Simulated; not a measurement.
# Geometry relaxation of ThPtSi (part 2 of 2)

The same run, continued: ThPtSi (Imma, 6 atoms in the cell); DFT PBE, scalar-relativistic, plane waves, PAW, no spin polarisation; cutoff 420 eV, 8×8×8 k-mesh, Gaussian smearing of 0.05 eV. The structure derives from a Materials Project entry.

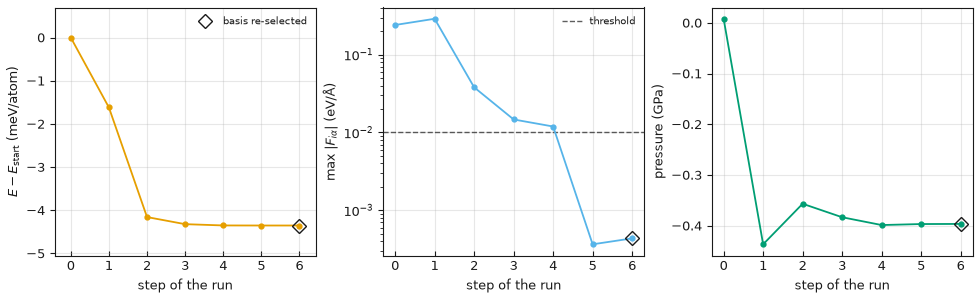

Fig. 1: Progress of the relaxation, step by step (the first geometry is step 0 here and step 1 in the log).

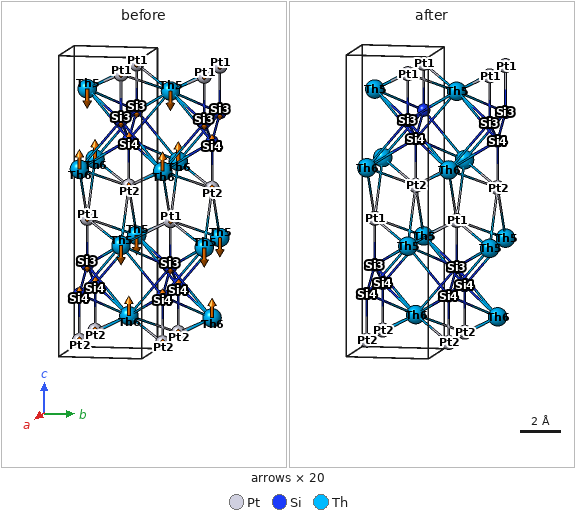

Fig. 2: Before (left) and after (right) the relaxation, at one scale (ball-and-stick view of the cell 2 times as large as that of the calculation, set on its symmetry axes, repeated 1 × 2 × 1, seen slightly off an axis). The orange arrows give the displacements (without the part carried along by the change of the cell), magnified 20 times. The largest moves relative to the cell, 0.052 Å, are those of Th5 and Th6. Largest moves by element: Th 0.052 Å, Si 0.020 Å, Pt 0.010 Å. The drawn cell changes at constant volume: a 3.946 → 4.000 Å (+1.4 %), b 4.277 → 4.207 Å (−1.6 %), c 15.285 → 15.329 Å (+0.3 %). Distances before and after: Pt1–Th6 3.389 → 3.462 Å, Si3–Th6 3.311 → 3.239 Å, Si3–Th5 3.187 → 3.170 Å, Pt1–Si3 2.358 → 2.375 Å. The space group stays Imma (No. 74). The energy falls by 4.4 meV per atom in 5 geometry steps. Largest force component: 0.24 eV/Å at the start, 0.00044 eV/Å at the end. The pressure goes from 0.01 to −0.40 GPa. A last SCF at the same geometry on a re-selected plane-wave basis shifts the energy by next to nothing (0.0 meV per atom). (Atoms are counted from 1 in the order of the input.)

```
basis re-selected at this cell: Δ(F+E_penalty+E_count) = +8.537e-7 eV, ΔP = +0.000 GPa vs the last step (what re-selecting the basis moved, of the pressure what is left beyond the Pulay correction that the steps carried, after the strain that the cell walked since its last selection, with what the two solves' SCF thresholds leave and, on support functions, any second-order correction that the steps lacked; it is no measure of the basis error at this ecutwfc). This SCF's stress stands 2.16e-3 GPa from its target on what of the cell is left free (relax.cell.stress_tol is 1.00e-1 GPa) and its largest allowed force component is 4.35e-4 eV/Å (relax.f_tol is 1.00e-2 eV/Å): within both
SCF converged after 4 iterations
Free energy (F): -52791.033424 eV
Harris-Foulkes:  -52791.033424 eV  (|F-HF|=2.33e-10)
Internal energy: -52791.029818 eV  (E = F + TS)
E sigma→0 (E₀):  -52791.031621 eV
Entropy (-TS):   -0.003606 eV (-0.601 meV/atom)
Fermi energy:    15.557086 eV
--- Per-component energies (eV) ---
  E_band       = -477.379671
  E_kinetic    = 1812.248836
  E_local      = -6440.417416  (includes V_loc(G=0)·N_el)
  E_nonlocal   = 765.625352
  E_hartree    = 2560.860652
  E_xc         = -1415.241761
  E_vxc        = -1058.887450  (∫ρ·V_xc dr)
  E_paw        = -44031.450273  (= ΣΔE_a)
  E_vpaw       = -677.670197  (= ΣTr[D̂ρ^β])
  E_aug_tail   = 0.000403  (compensation charges beyond the density's cutoff)
  E_ewald      = -6042.655611
  E_smearing   = -0.003606  (= −TS)
  E_closure    = 0.000000  (closes the sum)
  Σ components = -52791.033424   (vs F -52791.033424, Δ=0.00e0)
--- Forces (eV/Å), atoms counted from 1 ---
  atom   1  Pt     0.00000000     0.00000000    -0.00028099
  atom   2  Pt     0.00000000     0.00000000     0.00028099
  atom   3  Si     0.00000000     0.00000000    -0.00039464
  atom   4  Si     0.00000000     0.00000000     0.00039464
  atom   5  Th     0.00000000     0.00000000     0.00043517
  atom   6  Th     0.00000000     0.00000000    -0.00043517
  max |Σ_I F_I| component: 5.42e-20 eV/Å
--- Stress (GPa, compression-positive) ---
       -0.394341       0.000000       0.000000
        0.000000      -0.397528       0.000000
        0.000000       0.000000      -0.397620
  P = ⅓ Tr σ = -0.3965 GPa (-3.965 kbar)
--- Band table (eV; the first three rows and the last of 95) ---
  k-point 0: bands = ["-83.0415", "-83.0270", "-37.3810", "-37.3104", "-37.2775", "-37.2470", "-37.2185", "-37.1411", "-24.0401", "-24.0259", "-2.3291", "-1.9502", "-1.9251", "-1.8611", "-1.7784", "-1.7270", "4.7356", "8.2832", "9.5605", "10.6933", "10.8168", "10.8956", "11.3306", "11.4959", "11.6212", "11.9095", "12.1781", "12.5728", "12.6068", "13.0542", "13.6346", "14.2965", "14.8883", "15.2694", "16.2456", "16.7052", "16.8332", "17.0998", "17.2837", "17.5301", "17.7393"]
  k-point 1: bands = ["-83.0410", "-83.0275", "-37.3811", "-37.3257", "-37.2597", "-37.2463", "-37.2199", "-37.1437", "-24.0347", "-24.0219", "-2.2827", "-2.0242", "-1.9887", "-1.8880", "-1.8286", "-1.8236", "5.0278", "8.4610", "9.6828", "10.5087", "10.9910", "11.0796", "11.1436", "11.4035", "11.5201", "11.9281", "12.1646", "12.2353", "12.8449", "12.8789", "13.7115", "14.9840", "15.2243", "15.3404", "15.5042", "16.4066", "16.8693", "17.0048", "17.4252", "17.4365", "17.5169"]
  k-point 2: bands = ["-83.0394", "-83.0291", "-37.3808", "-37.3465", "-37.2440", "-37.2319", "-37.2237", "-37.1512", "-24.0223", "-24.0131", "-2.2019", "-2.1549", "-2.1162", "-2.0538", "-1.9988", "-1.8415", "5.6249", "8.3088", "9.9414", "10.4024", "10.7551", "11.1534", "11.3810", "11.4157", "11.8556", "12.1228", "12.2728", "12.2841", "12.6412", "12.8878", "13.7054", "14.2925", "14.7629", "15.7445", "16.1534", "16.3695", "16.6217", "16.8823", "17.3646", "17.3807", "17.5841"]
  k-point 94: bands = ["-83.0415", "-83.0270", "-37.3810", "-37.3104", "-37.2775", "-37.2470", "-37.2185", "-37.1412", "-24.0350", "-24.0310", "-2.1857", "-2.0271", "-1.9727", "-1.9022", "-1.7792", "-1.7261", "4.9526", "7.5360", "10.3809", "10.7437", "10.7607", "11.0105", "11.2587", "11.3347", "11.5310", "11.8521", "12.4863", "12.5639", "12.9850", "13.0190", "13.1518", "13.9644", "14.7756", "15.3293", "16.5666", "16.7904", "17.0443", "17.1554", "17.3056", "17.4321", "17.6287"]
--- Relaxed structure (6 steps of the walk, 6 accepted, 1 SCFs on fresh bases) ---
  F+E_penalty+E_count = -52791.03342362 eV   max|allowed force component| = 4.352e-4 eV/Å   (the final SCF, on the basis selected at the relaxed cell)
  cell:  # Å, volume = 128.9846 Å³
    - [-1.9999667519566668, 2.1036772676794557, 7.664361258539187]
    - [1.9999667519566668, -2.1036772676794557, 7.664361258539187]
    - [1.9999667519566668, 2.1036772676794557, -7.664361258539187]
  atoms:
    - { symbol: Pt, position: [0.6937437877770296, 0.9437437877770296, 0.75] }
    - { symbol: Pt, position: [0.3062562122229702, 0.05625621222297022, 0.25] }
    - { symbol: Si, position: [0.5387958698471887, 0.7887958698471887, 0.75] }
    - { symbol: Si, position: [0.46120413015281125, 0.2112041301528112, 0.24999999999999997] }
    - { symbol: Th, position: [0.12190284709120539, 0.37190284709120547, 0.7500000000000001] }
    - { symbol: Th, position: [0.8780971529087945, 0.6280971529087945, 0.25] }
```

### Trajectory as extended XYZ (Å, eV, eV/Å), 7 frames, from step=1 to step=7
```
6
Lattice="-1.9730 2.1385 7.6426 1.9730 -2.1385 7.6426 1.9730 2.1385 -7.6426" Properties=species:S:1:pos:R:3:forces:R:3 step=1 energy=-52791.00731 pressure_GPa=0.01
Pt    1.9730    1.0693    6.7930    0.0000   0.0000   0.1395
Pt    0.0000    1.0693    0.8496    0.0000   0.0000  -0.1395
Si    1.9730    1.0693    4.4347    0.0000   0.0000  -0.2112
Si    0.0000    1.0693    3.2080    0.0000   0.0000   0.2112
Th    1.9730    1.0693   -1.9065    0.0000   0.0000  -0.2410
Th    0.0000    1.0693    9.5491    0.0000   0.0000   0.2410
6
Lattice="-1.9970 2.1224 7.6082 1.9970 -2.1224 7.6082 1.9970 2.1224 -7.6082" Properties=species:S:1:pos:R:3:forces:R:3 step=2 energy=-52791.01702 pressure_GPa=-0.44
Pt    1.9970    1.0612    6.7643    0.0000   0.0000  -0.0261
Pt    0.0000    1.0612    0.8439    0.0000   0.0000   0.0261
Si    1.9970    1.0612    4.3979    0.0000   0.0000   0.0788
Si    0.0000    1.0612    3.2102    0.0000   0.0000  -0.0788
Th    1.9970    1.0612   -1.9875    0.0000   0.0000   0.2897
Th    0.0000    1.0612    9.5956    0.0000   0.0000  -0.2897
6
Lattice="-1.9959 2.1132 7.6456 1.9959 -2.1132 7.6456 1.9959 2.1132 -7.6456" Properties=species:S:1:pos:R:3:forces:R:3 step=3 energy=-52791.03225 pressure_GPa=-0.36
Pt    1.9959    1.0566    6.7933    0.0000   0.0000  -0.0283
Pt    0.0000    1.0566    0.8523    0.0000   0.0000   0.0283
Si    1.9959    1.0566    4.4210    0.0000   0.0000  -0.0340
Si    0.0000    1.0566    3.2246    0.0000   0.0000   0.0340
Th    1.9959    1.0566   -1.9510    0.0000   0.0000  -0.0381
Th    0.0000    1.0566    9.5966    0.0000   0.0000   0.0381
6
Lattice="-1.9986 2.1075 7.6556 1.9986 -2.1075 7.6556 1.9986 2.1075 -7.6556" Properties=species:S:1:pos:R:3:forces:R:3 step=4 energy=-52791.03324 pressure_GPa=-0.38
Pt    1.9986    1.0537    6.7976    0.0000   0.0000  -0.0131
Pt    0.0000    1.0537    0.8580    0.0000   0.0000   0.0131
Si    1.9986    1.0537    4.4239    0.0000   0.0000  -0.0147
Si    0.0000    1.0537    3.2317    0.0000   0.0000   0.0147
Th    1.9986    1.0537   -1.9590    0.0000   0.0000  -0.0103
Th    0.0000    1.0537    9.6146    0.0000   0.0000   0.0103
6
Lattice="-1.9998 2.1040 7.6639 1.9998 -2.1040 7.6639 1.9998 2.1040 -7.6639" Properties=species:S:1:pos:R:3:forces:R:3 step=5 energy=-52791.03341 pressure_GPa=-0.40
Pt    1.9998    1.0520    6.8017    0.0000   0.0000  -0.0036
Pt    0.0000    1.0520    0.8622    0.0000   0.0000   0.0036
Si    1.9998    1.0520    4.4260    0.0000   0.0000   0.0119
Si    0.0000    1.0520    3.2379    0.0000   0.0000  -0.0119
Th    1.9998    1.0520   -1.9629    0.0000   0.0000  -0.0014
Th    0.0000    1.0520    9.6268    0.0000   0.0000   0.0014
6
Lattice="-2.0000 2.1037 7.6644 2.0000 -2.1037 7.6644 2.0000 2.1037 -7.6644" Properties=species:S:1:pos:R:3:forces:R:3 step=6 energy=-52791.03342 pressure_GPa=-0.40
Pt    2.0000    1.0518    6.8020    0.0000   0.0000  -0.0002
Pt    0.0000    1.0518    0.8623    0.0000   0.0000   0.0002
Si    2.0000    1.0518    4.4269    0.0000   0.0000  -0.0004
Si    0.0000    1.0518    3.2375    0.0000   0.0000   0.0004
Th    2.0000    1.0518   -1.9636    0.0000   0.0000   0.0003
Th    0.0000    1.0518    9.6279    0.0000   0.0000  -0.0003
6
Lattice="-2.0000 2.1037 7.6644 2.0000 -2.1037 7.6644 2.0000 2.1037 -7.6644" Properties=species:S:1:pos:R:3:forces:R:3 step=7 energy=-52791.03342 pressure_GPa=-0.40
Pt    2.0000    1.0518    6.8020    0.0000   0.0000  -0.0003
Pt    0.0000    1.0518    0.8623    0.0000   0.0000   0.0003
Si    2.0000    1.0518    4.4269    0.0000   0.0000  -0.0004
Si    0.0000    1.0518    3.2375    0.0000   0.0000   0.0004
Th    2.0000    1.0518   -1.9636    0.0000   0.0000   0.0004
Th    0.0000    1.0518    9.6279    0.0000   0.0000  -0.0004
```

This output came from the following input.

### Input
```yaml
crystal:
  lattice:
    - [-1.9729628901, 2.1385377665, 7.6426155912]
    - [1.9729628901, -2.1385377665, 7.6426155912]
    - [1.9729628901, 2.1385377665, -7.6426155912]
  atoms:
    - { symbol: Pt, position: [0.6944162957, 0.9444162957, 0.75] }
    - { symbol: Pt, position: [0.3055837043, 0.0555837043, 0.25] }
    - { symbol: Si, position: [0.5401266771, 0.7901266771, 0.75] }
    - { symbol: Si, position: [0.4598733229, 0.2098733229, 0.25] }
    - { symbol: Th, position: [0.1252743408, 0.3752743408, 0.75] }
    - { symbol: Th, position: [0.8747256592, 0.6247256592, 0.25] }
basis:
  ecutwfc: 420
  ecutrho_ratio: 4
kpoints:
  mp_grid: { grid: [8, 8, 8] }
hamiltonian:
  xc: pbe
scf:
  occupations: { method: gaussian, width: 0.05 }
output:
  forces: true
  stress: true
  eigenvalues: true
relax:
  f_tol: 0.01
  max_steps: 40
  cell: { stress_tol: 0.1, fix: [volume] }
```

Run as:
```bash
dft run input.yaml --threads 8 --pin off --max-ram 12288MiB --backend cpu --events-out ev --progress --plain --runs-dir out
```

### Key numbers

| quantity | value |
| --- | --- |
| outcome | converged |
| space group (tolerance 0.01 Å) | Imma (74) |
| electrons treated | 68 |
| free energy | −52791.0334 eV |
| Fermi energy | 15.557 eV |
| gap on the k-point mesh | none (metallic) |
| pressure | −0.40 GPa |
| final volume | 128.98 Å³ |
| largest force (length of the vector) at the end | under 0.001 eV/Å |
| final cell | a = 8.196 Å, b = 8.196 Å, c = 8.196 Å, α = 151.75°, β = 150.25°, γ = 41.49° |
| hardware | 8 threads of Arm Neoverse V2, 24 GiB of memory available, shared host |
| wall time | 27 s (CPU time 3.5 min) |
| peak memory | 0.87 GiB |

### Notes

Spin–orbit coupling is left out, which matters for Pt and Th.
